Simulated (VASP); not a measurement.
# Electronic screening in GaP

Wanted: eps infinity of GaP, and its cost. The cell is of the zinc-blende type, one of the forms listed for this formula. The start is a cell from a database of measured crystal structures.

Method: LDA; plane waves and PAW (Ga_d, P), in VASP 6.6.1.

### Step 1. Set-up

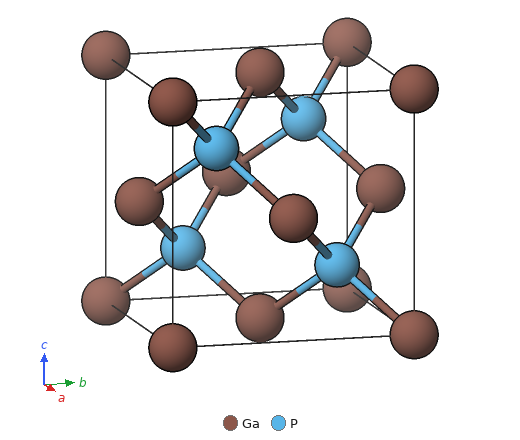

The starting structure, seen slightly off an axis (gallium brown, phosphorus blue). This picture shows the conventional cell, with its axes. Bonds to atoms that aren't drawn are left out. Some periodic images of atoms are drawn too.

As a file:

```xyz
2
Lattice="0.0000 2.7252 2.7252 2.7252 0.0000 2.7252 2.7252 2.7252 0.0000" Properties=species:S:1:pos:R:3 pbc="T T T"
Ga    0.0000    0.0000    0.0000
P     4.0879    4.0879    4.0879
```

### Step 2. Ground state

Linear response needs an insulator, so the gap is checked first.

INCAR reads:

```
SYSTEM = GaP
PREC = Accurate
ENCUT = 400
EDIFF = 1E-07
NELM = 100
ISMEAR = 0
SIGMA = 0.01
LREAL = .FALSE.
ALGO = Normal
GGA = CA
NBANDS = 15
LORBIT = 11
LWAVE = .FALSE.
LCHARG = .FALSE.
KPAR = 4
```

POSCAR reads:

```
GaP
1.0
    0.0000000000      2.7252500000      2.7252500000
    2.7252500000      0.0000000000      2.7252500000
    2.7252500000      2.7252500000      0.0000000000
Ga P
1 1
Direct
    0.0000000000      0.0000000000      0.0000000000
    0.7500000000      0.7500000000      0.7500000000
```

KPOINTS reads:

```
Automatic mesh
0
Gamma
10 10 10
0 0 0
```

The projector-augmented-wave data sets are Ga_d and P (PBE family, release 64).

Command:

```bash
> mpirun -np 4 vasp_std
```

What it wrote:

```text
[banner, memory and clock lines left out]
running    4 mpi-ranks, on    1 nodes
 distrk:  each k-point on    1 cores,    4 groups
 distr:  one band on    1 cores,    1 groups

 POSCAR found type information on POSCAR GaP
 POSCAR found :  2 types and       2 ions
|                                                                             |
|               ----> ADVICE to this user running VASP <----                  |
|                                                                             |
|     You enforced a specific xc type in the INCAR file but a different       |
|     [... a line on the potential file left out ...]
|     I HOPE YOU KNOW WHAT YOU ARE DOING!                                     |
|                                                                             |

 LDA part: xc-table for (Slater(with rela. corr.)+CA(PZ))
 , standard interpolation
 POSCAR, INCAR and KPOINTS ok, starting setup
 FFT: planning ... GRIDC
 FFT: planning ... GRID_SOFT
 FFT: planning ... GRID
 WAVECAR not read
 entering main loop
       N       E                     dE             d eps       ncg     rms          rms(c)
DAV:   1     0.709146548157E+02    0.70915E+02   -0.80236E+03  1474   0.149E+03
DAV:   2    -0.531897197044E+01   -0.76234E+02   -0.72867E+02  1578   0.281E+02
DAV:   3    -0.107267973117E+02   -0.54078E+01   -0.53911E+01  1739   0.640E+01
DAV:   4    -0.108127582630E+02   -0.85961E-01   -0.85939E-01  1791   0.870E+00
DAV:   5    -0.108144804984E+02   -0.17222E-02   -0.17221E-02  1813   0.103E+00    0.352E+00
DAV:   6    -0.105396566947E+02    0.27482E+00   -0.42833E-01  2199   0.128E+01    0.213E+00
DAV:   7    -0.104962170484E+02    0.43440E-01   -0.82603E-02  1860   0.223E+00    0.873E-01
DAV:   8    -0.104911619162E+02    0.50551E-02   -0.12496E-02  1795   0.126E+00    0.160E-01
DAV:   9    -0.104911521199E+02    0.97963E-05   -0.10525E-03  2132   0.458E-01    0.406E-02
DAV:  10    -0.104911556966E+02   -0.35767E-05   -0.44326E-05  1830   0.572E-02    0.175E-02
DAV:  11    -0.104911618956E+02   -0.61991E-05   -0.50637E-06  1715   0.298E-02    0.508E-03
DAV:  12    -0.104911617985E+02    0.97131E-07   -0.35369E-07  1753   0.628E-03
   1 F= -.10491162E+02 E0= -.10491162E+02  d E =-.103405E-49
```

Run time: 10 s. Hardware: 4 MPI ranks of Intel Xeon Platinum 8488C (Sapphire Rapids), shared host; peak memory 0.53 GiB; 23 s of CPU time.

The logs omit lines about the potential files and the build; timing stands in the text.

Parts of OUTCAR (step 2):

```text
ion  position               nearest neighbor table
   1  0.000  0.000  0.000-   2 2.36   2 2.36   2 2.36   2 2.36
   2  0.750  0.750  0.750-   1 2.36   1 2.36   1 2.36   1 2.36

  LATTYP: Found a face centered cubic cell.
 ALAT       =     5.4505000000

 Subroutine GETGRP returns: Found 24 space group operations
 (whereof 24 operations were pure point group operations)

The static configuration has the point symmetry T_d .

 Found     47 irreducible k-points:

   k-points           NKPTS =     47   k-points in BZ     NKDIM =     47   number of bands    NBANDS=     15

   dimension x,y,z NGX =    28 NGY =   28 NGZ =   28
   dimension x,y,z NGXF=    56 NGYF=   56 NGZF=   56

   ENCUT  =  400.0 eV  29.40 Ry    5.42 a.u.   6.29  6.29  6.29*2*pi/ulx,y,z

   NELECT =      18.0000    total number of electrons

 k-points in reciprocal lattice and weights: Automatic mesh
   0.00000000  0.00000000  0.00000000       0.001
   0.10000000  0.00000000  0.00000000       0.008
   0.20000000  0.00000000  0.00000000       0.008
   0.30000000  0.00000000  0.00000000       0.008
   0.40000000  0.00000000  0.00000000       0.008
   0.50000000  0.00000000  0.00000000       0.004
   0.10000000  0.10000000  0.00000000       0.006
   0.20000000  0.10000000  0.00000000       0.024
   0.30000000  0.10000000  0.00000000       0.024
[...]
-0.30000000  0.40000000  0.20000000       0.024
  -0.30000000  0.50000000  0.20000000       0.012

 average (electrostatic) potential at core
       1 -65.0184       2 -83.3548

 E-fermi :   4.5301

 k-point     1 :       0.0000    0.0000    0.0000
  band No.  band energies     occupation
    ...
      5     -10.0779      2.00000
      6      -8.0946      2.00000
      7       4.4281      2.00000
      8       4.4281      2.00000
      9       4.4281      2.00000
     10       6.0668      0.00000
     11       8.2319      0.00000
     12       8.2319      0.00000
     13       8.2319      0.00000
     14      12.9161      0.00000
    ...

 k-point     2 :       0.1000    0.0000    0.0000
  band No.  band energies     occupation
    ...
      5     -10.0780      2.00000
      6      -7.9639      2.00000
      7       3.2034      2.00000
      8       4.2700      2.00000
      9       4.2700      2.00000
     10       6.6709      0.00000
     11       8.4721      0.00000
     12       8.4721      0.00000
     13       8.5382      0.00000
     14      13.5575      0.00000
    ...

 k-point     3 :       0.2000    0.0000    0.0000
  band No.  band energies     occupation
    ...
      5     -10.0777      2.00000
      6      -7.5845      2.00000
      7       1.3797      2.00000
      8       3.9291      2.00000
      9       3.9291      2.00000
     10       6.6042      0.00000
     11       8.9357      0.00000
     12       8.9357      0.00000
     13       9.8316      0.00000
     14      13.3194      0.00000
    ...

  Total       -0.6888216     -0.6888216     -0.6888216      0.0000000      0.0000000     -0.0000000
  in kB      -27.2626664    -27.2626664    -27.2626664      0.0000000      0.0000000     -0.0000000
  external PRESSURE =     -27.2626664 kB  Pullay stress =       0.0000000 kB

  energy-cutoff  :      400.00
  volume of cell :       40.48
      direct lattice vectors                 reciprocal lattice vectors
     0.000000000  2.725250000  2.725250000    -0.183469406  0.183469406  0.183469406
     2.725250000  0.000000000  2.725250000     0.183469406 -0.183469406  0.183469406
     2.725250000  2.725250000  0.000000000     0.183469406  0.183469406 -0.183469406

 POSITION                                       TOTAL-FORCE (eV/Angst)
 -----------------------------------------------------------------------------------
      0.00000      0.00000      0.00000         0.000000      0.000000      0.000000
      4.08788      4.08788      4.08788        -0.000000     -0.000000     -0.000000
 -----------------------------------------------------------------------------------
    total drift:                               -0.000001     -0.000001     -0.000001

  FREE ENERGIE OF THE ION-ELECTRON SYSTEM (eV)
  ---------------------------------------------------
  free  energy   TOTEN  =       -10.4911617985 eV

  energy  without entropy=      -10.4911617985  energy(sigma->0) =      -10.49116180

 total charge
# of ion       s       p       d       tot
------------------------------------------
    1        0.871   0.850  10.012  11.733
    2        1.016   1.499   0.000   2.516
--------------------------------------------------
tot          1.887   2.349  10.012  14.248

[... 3 further parts left out ...]
```

The gap is read on the k-mesh alone, so it is an upper bound where the band edges lie off the mesh. The PAW data sets were made with PBE, though LDA sets exist; this is a small mismatch.

This step gave:

- free energy (TOTEN): -10.49 eV
- Fermi energy: 4.530 eV
- pressure: -2.726 GPa
- gap on the k-mesh: 1.459 eV
- least direct gap on the k-mesh: 1.639 eV

The cell has a gap of 1.46 eV on this mesh and a pressure of -2.7 GPa, which holds the misfit of the given cell and coordinates with this functional, and any error of cutoff, mesh and data sets. Spin-orbit coupling is left out, which can shift or reorder these edges.

(Continued in part 2 of 4.)

[Lines on the potential files, build, host, timing and source positions are cut from VASP's logs without a mark.]

[Logs are printed without paths, hosts, clocks, repeated set-up lines and the standing remarks that a program may print on its own settings, such as how far it seeks lower states.]

[Hosts, paths, dates, database ids (printed as entryN), source tags and the programs' standing remarks are cut or masked in the printed files.]
